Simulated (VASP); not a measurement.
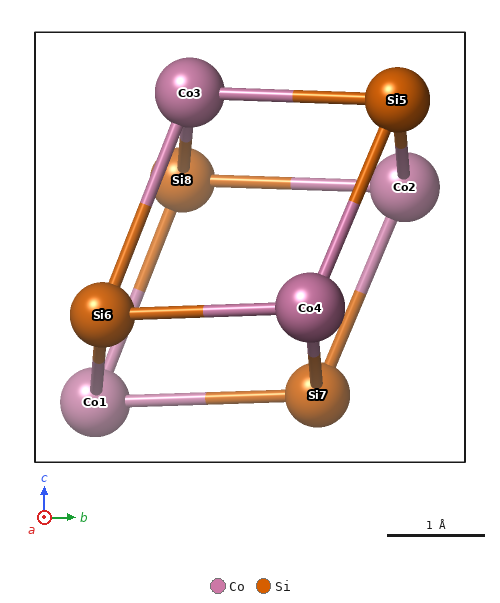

Figure 1. The starting structure (ball-and-stick view of the cell of the calculation, along the a axis; atoms are numbered from 1 in the order of the input). Near neighbours in the crystal (not all of them lie inside the picture): Co has 7 Si at 2.28 to 2.47 Å; Si has 7 Co at 2.28 to 2.47 Å.

Geometry relaxation of CoSi (part 1 of 4)

The run: geometry relaxation of CoSi (P2₁3, 8 atoms in the cell). Method and program: Kohn-Sham DFT of a periodic cell, r2SCAN, VASP PAW PBE potentials, recommended, spin-polarised (VASP 6.6.1).

The structure derives from an entry of the Crystallography Open Database.

INCAR:
```
PREC = Accurate
ENCUT = 600
EDIFF = 1E-6
ISMEAR = 1
SIGMA = 0.1
LREAL = False
LASPH = True
NELM = 150
ALGO = Normal
ISIF = 3
LWAVE = False
LCHARG = False
ISPIN = 2
MAGMOM = 1.5 1.5 -1.5 -1.5 0 0 0 0
LORBIT = 11
LMAXMIX = 4
METAGGA = R2SCAN
LMIXTAU = True
IBRION = 2
NSW = 90
EDIFFG = -0.01
AMIX = 0.2
BMIX = 1E-4
AMIX_MAG = 0.8
BMIX_MAG = 1E-4
KPAR = 4
```

KPOINTS:
```
regular mesh
0
Gamma
  8 8 8
```

POSCAR:
```
CoSi
1.0
    4.4380000000      0.0000000000      0.0000000000
    0.0000000000      4.4380000000      0.0000000000
    0.0000000000      0.0000000000      4.4380000000
Co Si
4 4
Direct
    0.1400000000      0.1400000000      0.1400000000
    0.3600000000      0.8600000000      0.6400000000
    0.6400000000      0.3600000000      0.8600000000
    0.8600000000      0.6400000000      0.3600000000
    0.8430000000      0.8430000000      0.8430000000
    0.6570000000      0.1570000000      0.3430000000
    0.3430000000      0.6570000000      0.1570000000
    0.1570000000      0.3430000000      0.6570000000
```

Run on 4 threads of AMD EPYC (Zen 5), 192 GiB of memory available, shared host.

Launch command:
```bash
cat potpaw_PBE.64/Co/POTCAR potpaw_PBE.64/Si/POTCAR > POTCAR
mpirun -np 4 vasp_std > vasp.out
```

OSZICAR:
```
N       E                     dE             d eps       ncg     rms          rms(c)
DAV:   1     0.346424444676E+03    0.34642E+03   -0.25734E+04 15500   0.223E+03
DAV:   2    -0.670350555662E+02   -0.41346E+03   -0.40404E+03 15500   0.442E+02
DAV:   3    -0.102621475898E+03   -0.35586E+02   -0.34551E+02 17487   0.155E+02
DAV:   4    -0.104476658084E+03   -0.18552E+01   -0.18341E+01 20083   0.320E+01
DAV:   5    -0.104541590770E+03   -0.64933E-01   -0.64908E-01 21694   0.567E+00    0.311E+01
DAV:   6    -0.929404810190E+02    0.11601E+02   -0.76884E+01 23076   0.104E+02    0.144E+01
DAV:   7    -0.919116550541E+02    0.10288E+01   -0.60776E+00 24169   0.341E+01    0.107E+01
DAV:   8    -0.918906752617E+02    0.20980E-01   -0.22575E+00 24595   0.173E+01    0.576E+00
DAV:   9    -0.918272734191E+02    0.63402E-01   -0.68632E-01 24640   0.898E+00    0.145E+00
DAV:  10    -0.918491835662E+02   -0.21910E-01   -0.19015E-01 23654   0.403E+00    0.626E-01
DAV:  11    -0.918533436143E+02   -0.41600E-02   -0.42945E-02 22726   0.217E+00    0.475E-01
DAV:  12    -0.918557021197E+02   -0.23585E-02   -0.61235E-03 24448   0.831E-01    0.386E-01
DAV:  13    -0.918607182738E+02   -0.50162E-02   -0.64489E-02 24237   0.296E+00    0.242E-01
DAV:  14    -0.918618469682E+02   -0.11287E-02   -0.72309E-03 24345   0.859E-01    0.179E-01
DAV:  15    -0.918624533149E+02   -0.60635E-03   -0.46332E-03 24541   0.890E-01    0.892E-02
DAV:  16    -0.918628190887E+02   -0.36577E-03   -0.31083E-03 24479   0.580E-01    0.670E-02
DAV:  17    -0.918630086137E+02   -0.18952E-03   -0.15375E-03 24280   0.438E-01    0.479E-02
DAV:  18    -0.918630881539E+02   -0.79540E-04   -0.49087E-04 24413   0.228E-01    0.384E-02
DAV:  19    -0.918631624263E+02   -0.74272E-04   -0.34056E-03 24194   0.703E-01    0.125E-02
DAV:  20    -0.918631767523E+02   -0.14326E-04   -0.14435E-04 16536   0.130E-01    0.651E-03
DAV:  21    -0.918631764592E+02    0.29317E-06   -0.33906E-06 14647   0.186E-02
   1 F= -.91863176E+02 E0= -.91864234E+02  d E =-.918632E+02  mag=    -0.0000
       N       E                     dE             d eps       ncg     rms          rms(c)
DAV:   1    -0.950795302976E+02   -0.32164E+01   -0.57096E+01 15766   0.941E+01    0.167E+01
DAV:   2    -0.922049471285E+02    0.28746E+01   -0.20181E+01 20144   0.565E+01    0.302E+00
DAV:   3    -0.920284030087E+02    0.17654E+00   -0.64074E-01 21888   0.103E+01    0.307E+00
DAV:   4    -0.918360306394E+02    0.19237E+00   -0.31780E-01 17502   0.284E+00    0.816E-01
DAV:   5    -0.918281560908E+02    0.78745E-02   -0.37347E-02 22412   0.219E+00    0.563E-01
DAV:   6    -0.918270839868E+02    0.10721E-02   -0.20738E-03 19298   0.501E-01    0.463E-01
DAV:   7    -0.918262787042E+02    0.80528E-03   -0.54138E-03 22695   0.527E-01    0.692E-02
DAV:   8    -0.918262009439E+02    0.77760E-04   -0.84950E-04 21602   0.359E-01    0.408E-02
DAV:   9    -0.918261917861E+02    0.91578E-05   -0.71912E-05 18670   0.755E-02    0.219E-02
DAV:  10    -0.918261881152E+02    0.36708E-05   -0.12281E-05 17775   0.303E-02    0.870E-03
DAV:  11    -0.918261863141E+02    0.18012E-05   -0.14260E-06  9913   0.151E-02    0.453E-03
DAV:  12    -0.918261850639E+02    0.12502E-05   -0.79945E-07  8870   0.132E-02    0.129E-03
DAV:  13    -0.918261850545E+02    0.93187E-08   -0.33586E-07  8653   0.428E-03
   2 F= -.91826185E+02 E0= -.91826866E+02  d E =0.369914E-01  mag=     0.0000
       N       E                     dE             d eps       ncg     rms          rms(c)
DAV:   1    -0.929462252774E+02   -0.11200E+01   -0.17601E+01 15714   0.539E+01    0.879E+00
DAV:   2    -0.920767585873E+02    0.86947E+00   -0.68628E+00 21006   0.347E+01    0.176E+00
DAV:   3    -0.920011187385E+02    0.75640E-01   -0.37162E-01 22582   0.742E+00    0.176E+00
DAV:   4    -0.919503962344E+02    0.50723E-01   -0.92090E-02 21662   0.236E+00    0.971E-01
DAV:   5    -0.919402655610E+02    0.10131E-01   -0.34545E-02 23489   0.234E+00    0.248E-01
DAV:   6    -0.919399531373E+02    0.31242E-03   -0.11762E-03 17915   0.396E-01    0.207E-01
DAV:   7    -0.919397169159E+02    0.23622E-03   -0.10057E-03 22299   0.249E-01    0.542E-02
DAV:   8    -0.919397048304E+02    0.12085E-04   -0.12784E-04 21401   0.136E-01    0.277E-02
DAV:   9    -0.919397125008E+02   -0.76704E-05   -0.10876E-05 18485   0.284E-02    0.664E-03
DAV:  10    -0.919397150638E+02   -0.25630E-05   -0.16342E-06 11132   0.124E-02    0.406E-03
DAV:  11    -0.919397155694E+02   -0.50561E-06   -0.77868E-07  9220   0.859E-03
   3 F= -.91939716E+02 E0= -.91940605E+02  d E =-.765391E-01  mag=    -0.0000
       N       E                     dE             d eps       ncg     rms          rms(c)
DAV:   1    -0.919399958798E+02   -0.28082E-03   -0.48678E-03 15811   0.883E-01    0.150E-01
DAV:   2    -0.919397498641E+02    0.24602E-03   -0.19188E-03 20844   0.566E-01    0.291E-02
DAV:   3    -0.919397291574E+02    0.20707E-04   -0.91843E-05 22553   0.121E-01    0.292E-02
DAV:   4    -0.919397143187E+02    0.14839E-04   -0.32765E-05 19380   0.368E-02    0.115E-02
DAV:   5    -0.919397125014E+02    0.18173E-05   -0.79384E-06 18049   0.355E-02    0.457E-03
DAV:   6    -0.919397125382E+02   -0.36775E-07   -0.45343E-07  8002   0.690E-03
   4 F= -.91939713E+02 E0= -.91940599E+02  d E =-.765361E-01  mag=     0.0000
       N       E                     dE             d eps       ncg     rms          rms(c)
DAV:   1    -0.919508499594E+02   -0.11137E-01   -0.39295E+00 15500   0.111E+01    0.306E-01
DAV:   2    -0.919572202534E+02   -0.63703E-02   -0.59338E-02 21902   0.224E+00    0.243E-01
DAV:   3    -0.919568033174E+02    0.41694E-03   -0.30893E-03 24136   0.584E-01    0.162E-01
DAV:   4    -0.919567479880E+02    0.55329E-04   -0.17498E-03 21792   0.531E-01    0.162E-01
DAV:   5    -0.919563504118E+02    0.39758E-03   -0.10073E-03 23739   0.327E-01    0.236E-02
DAV:   6    -0.919563583733E+02   -0.79615E-05   -0.24470E-05 18734   0.470E-02    0.180E-02
DAV:   7    -0.919563600861E+02   -0.17128E-05   -0.29997E-06 12706   0.134E-02    0.859E-03
DAV:   8    -0.919563613894E+02   -0.13033E-05   -0.89084E-07  9157   0.993E-03    0.173E-03
DAV:   9    -0.919563615607E+02   -0.17135E-06   -0.47482E-07  8716   0.707E-03
   5 F= -.91956362E+02 E0= -.91957197E+02  d E =-.166490E-01  mag=    -0.0000
       N       E                     dE             d eps       ncg     rms          rms(c)
DAV:   1    -0.919525994081E+02    0.37620E-02   -0.12099E+01 15500   0.194E+01    0.586E-01
DAV:   2    -0.919675870067E+02   -0.14988E-01   -0.15553E-01 21178   0.365E+00    0.377E-01
DAV:   3    -0.919669116615E+02    0.67535E-03   -0.51182E-03 21547   0.614E-01    0.271E-01
DAV:   4    -0.919662292218E+02    0.68244E-03   -0.25189E-03 23621   0.587E-01    0.198E-01
DAV:   5    -0.919657170597E+02    0.51216E-03   -0.21325E-03 24048   0.509E-01    0.420E-02
DAV:   6    -0.919657242735E+02   -0.72138E-05   -0.82851E-05 22821   0.108E-01    0.269E-02
DAV:   7    -0.919657262328E+02   -0.19593E-05   -0.89949E-06 17901   0.257E-02    0.978E-03
DAV:   8    -0.919657294516E+02   -0.32187E-05   -0.27618E-06 12768   0.128E-02    0.313E-03
DAV:   9    -0.919657295202E+02   -0.68661E-07   -0.64349E-07  8849   0.109E-02
   6 F= -.91965730E+02 E0= -.91966469E+02  d E =-.260170E-01  mag=     0.0000
       N       E                     dE             d eps       ncg     rms          rms(c)
DAV:   1    -0.919655413453E+02    0.18811E-03   -0.26244E-01 15500   0.290E+00    0.758E-02
DAV:   2    -0.919660695750E+02   -0.52823E-03   -0.49035E-03 21884   0.608E-01    0.657E-02
DAV:   3    -0.919660383581E+02    0.31217E-04   -0.20718E-04 24440   0.151E-01    0.439E-02
DAV:   4    -0.919660351302E+02    0.32279E-05   -0.99586E-05 21973   0.126E-01    0.436E-02
DAV:   5    -0.919660083268E+02    0.26803E-04   -0.69595E-05 23740   0.835E-02    0.617E-03
DAV:   6    -0.919660088350E+02   -0.50817E-06   -0.15357E-06 10732   0.119E-02
   7 F= -.91966009E+02 E0= -.91966763E+02  d E =-.262963E-01  mag=     0.0000
       N       E                     dE             d eps       ncg     rms          rms(c)
DAV:   1    -0.919810190837E+02   -0.15011E-01   -0.26237E-01 15798   0.653E+00    0.110E+00
DAV:   2    -0.919678293563E+02    0.13190E-01   -0.10596E-01 20976   0.420E+00    0.217E-01
DAV:   3    -0.919666184456E+02    0.12109E-02   -0.54141E-03 22278   0.931E-01    0.213E-01
DAV:   4    -0.919657850506E+02    0.83339E-03   -0.18573E-03 19688   0.284E-01    0.895E-02
DAV:   5    -0.919656794334E+02    0.10562E-03   -0.49692E-04 23649   0.278E-01    0.341E-02
DAV:   6    -0.919656723482E+02    0.70852E-05   -0.18621E-05 18041   0.461E-02    0.270E-02
DAV:   7    -0.919656667097E+02    0.56386E-05   -0.23671E-05 23543   0.378E-02    0.683E-03
DAV:   8    -0.919656669032E+02   -0.19349E-06   -0.36777E-06 12819   0.257E-02
   8 F= -.91965667E+02 E0= -.91966452E+02  d E =0.341932E-03  mag=     0.0000
       N       E                     dE             d eps       ncg     rms          rms(c)
DAV:   1    -0.919717725232E+02   -0.61058E-02   -0.93583E-02 15798   0.390E+00    0.657E-01
DAV:   2    -0.919670789703E+02    0.46936E-02   -0.37375E-02 20912   0.249E+00    0.128E-01
DAV:   3    -0.919666614507E+02    0.41752E-03   -0.18370E-03 21944   0.546E-01    0.127E-01
DAV:   4    -0.919663694257E+02    0.29202E-03   -0.67472E-04 19182   0.166E-01    0.510E-02
DAV:   5    -0.919663329207E+02    0.36505E-04   -0.16933E-04 23608   0.161E-01    0.207E-02
DAV:   6    -0.919663315999E+02    0.13208E-05   -0.63102E-06 17439   0.269E-02    0.166E-02
DAV:   7    -0.919663310913E+02    0.50860E-06   -0.91416E-06 20127   0.240E-02
   9 F= -.91966331E+02 E0= -.91967097E+02  d E =-.322256E-03  mag=     0.0000
       N       E                     dE             d eps       ncg     rms          rms(c)
DAV:   1    -0.919663924262E+02   -0.60826E-04   -0.10950E-03 15740   0.419E-01    0.726E-02
DAV:   2    -0.919663343571E+02    0.58069E-04   -0.46428E-04 21078   0.277E-01    0.147E-02
DAV:   3    -0.919663288126E+02    0.55445E-05   -0.23581E-05 21336   0.616E-02    0.141E-02
DAV:   4    -0.919663242284E+02    0.45841E-05   -0.78101E-06 17077   0.189E-02    0.560E-03
DAV:   5    -0.919663237651E+02    0.46333E-06   -0.14988E-06  7820   0.180E-02
  10 F= -.91966324E+02 E0= -.91967092E+02  d E =-.314930E-03  mag=    -0.0000
       N       E                     dE             d eps       ncg     rms          rms(c)
DAV:   1    -0.919663397570E+02   -0.15529E-04   -0.20652E-04 16020   0.179E-01    0.303E-02
DAV:   2    -0.919663295141E+02    0.10243E-04   -0.84371E-05 20353   0.118E-01    0.601E-03
DAV:   3    -0.919663287144E+02    0.79975E-06   -0.37876E-06 12050   0.254E-02
  11 F= -.91966329E+02 E0= -.91967096E+02  d E =-.319879E-03  mag=     0.0000
       N       E                     dE             d eps       ncg     rms          rms(c)
DAV:   1    -0.919663311860E+02   -0.16719E-05   -0.27717E-05 18284   0.647E-02    0.123E-02
DAV:   2    -0.919663293488E+02    0.18372E-05   -0.16369E-05 19594   0.507E-02    0.230E-03
DAV:   3    -0.919663292257E+02    0.12315E-06   -0.69789E-07  7834   0.122E-02
  12 F= -.91966329E+02 E0= -.91967096E+02  d E =-.320391E-03  mag=     0.0000
       N       E                     dE             d eps       ncg     rms          rms(c)
DAV:   1    -0.919664212721E+02   -0.91923E-04   -0.17865E-03 17610   0.373E-01    0.564E-02
DAV:   2    -0.919663917129E+02    0.29559E-04   -0.29851E-04 22736   0.225E-01    0.133E-02
DAV:   3    -0.919663892742E+02    0.24387E-05   -0.14424E-05 20976   0.484E-02    0.130E-02
DAV:   4    -0.919663870163E+02    0.22580E-05   -0.45914E-06 15053   0.134E-02    0.322E-03
DAV:   5    -0.919663868859E+02    0.13031E-06   -0.56538E-07  8128   0.103E-02
  13 F= -.91966387E+02 E0= -.91967157E+02  d E =-.576603E-04  mag=    -0.0000
```

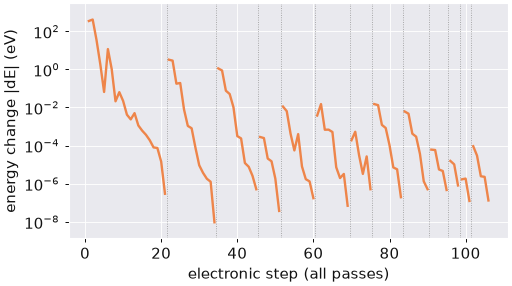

Figure 2. Convergence of the self-consistent field: energy change |dE| against the electronic step. Each stretch between dotted lines is the SCF of one geometry step of a relaxation. The 13 ionic steps take 3 to 21 electronic steps each. The density is held fixed in the first few steps, and dE rises again when its update begins.

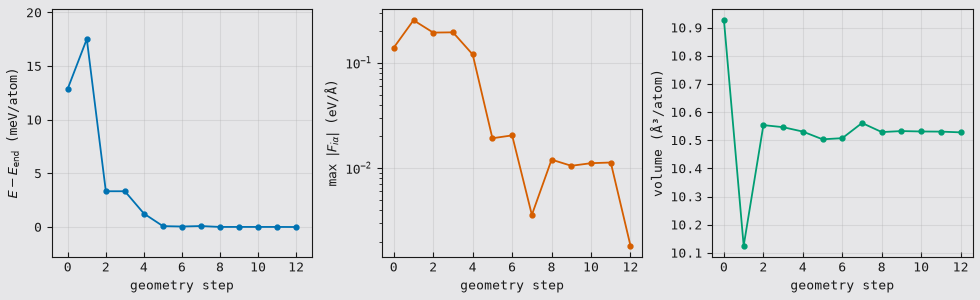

Figure 3. Progress of the relaxation, step by step (steps are counted from 0).

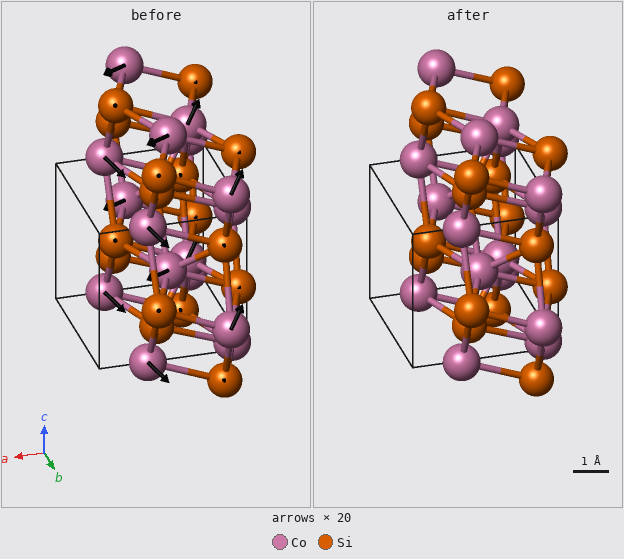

Figure 4. Before (left) and after (right) the relaxation, at one scale (ball-and-stick view of the cell of the calculation, repeated 1 × 2 × 2, seen at an oblique angle). The black arrows give the displacements (without the part carried along by the change of the cell), magnified 20 times. After 12 geometry steps the energy has fallen by 12.9 meV per atom. Largest force component: 0.14 eV/Å at the start, 0.0018 eV/Å at the end. The largest moves relative to the cell, 0.044 Å, are those of Co1, Co2, Co3 and Co4. Largest moves by element: Co 0.044 Å, Si 0.005 Å. Cell: a = b = c 4.438 → 4.383 Å (−1.2 %). Volume −3.6 %. Among the contacts that change: Co1–Si6 2.466 → 2.401 Å, Co1–Si5 2.283 → 2.294 Å. The space group stays P2_13 (No. 198). (Atoms are counted from 1 in the order of the input.)

Parts of OUTCAR:
```
PREC = Accurate
   ENCUT = 600
   EDIFF = 1E-6
   ISMEAR = 1
   LREAL = False
   LASPH = True
   NELM = 150
   ISIF = 3
   ISPIN = 2
   LORBIT = 11
   METAGGA = R2SCAN
   IBRION = 2
   NSW = 90
   EDIFFG = -0.01
   AMIX = 0.2
   AMIX_MAG = 0.8

 ion  position               nearest neighbor table
   1  0.140  0.140  0.140-   5 2.28   6 2.33   7 2.33   8 2.33   7 2.47   8 2.47   6 2.47   2 2.72
                             4 2.72   2 2.72   4 2.72   3 2.72   3 2.72
   2  0.360  0.860  0.640-   6 2.28   5 2.33   7 2.33   8 2.33   7 2.47   8 2.47   5 2.47   1 2.72
                             3 2.72   1 2.72   3 2.72   4 2.72   4 2.72
   3  0.640  0.360  0.860-   7 2.28   6 2.33   5 2.33   8 2.33   8 2.47   6 2.47   5 2.47   4 2.72
                             2 2.72   2 2.72   4 2.72   1 2.72   1 2.72
   4  0.860  0.640  0.360-   8 2.28   6 2.33   7 2.33   5 2.33   6 2.47   5 2.47   7 2.47   3 2.72
                             1 2.72   1 2.72   3 2.72   2 2.72   2 2.72
   5  0.843  0.843  0.843-   1 2.28   2 2.33   3 2.33   4 2.33   3 2.47   4 2.47   2 2.47   6 2.75
                             7 2.75   8 2.75   6 2.75   8 2.75   7 2.75
   6  0.657  0.157  0.343-   2 2.28   1 2.33   3 2.33   4 2.33   3 2.47   4 2.47   1 2.47   8 2.75
                             5 2.75   5 2.75   7 2.75   7 2.75   8 2.75
   7  0.343  0.657  0.157-   3 2.28   2 2.33   1 2.33   4 2.33   4 2.47   2 2.47   1 2.47   8 2.75
                             5 2.75   8 2.75   6 2.75   6 2.75   5 2.75
   8  0.157  0.343  0.657-   4 2.28   2 2.33   3 2.33   1 2.33   2 2.47   1 2.47   3 2.47   7 2.75
                             5 2.75   7 2.75   5 2.75   6 2.75   6 2.75

  LATTYP: Found a simple cubic cell.
 ALAT       =     4.4380000000

  Lattice vectors:

 A1 = (   4.4380000000,   0.0000000000,   0.0000000000)
 A2 = (   0.0000000000,   4.4380000000,   0.0000000000)
 A3 = (   0.0000000000,   0.0000000000,   4.4380000000)
```

Run time: the r2SCAN cell relaxation behind this (8 atoms in its input) took 62 min of wall time on 4 MPI ranks of AMD EPYC 9R45 (Zen 5). The machine was shared with other jobs.
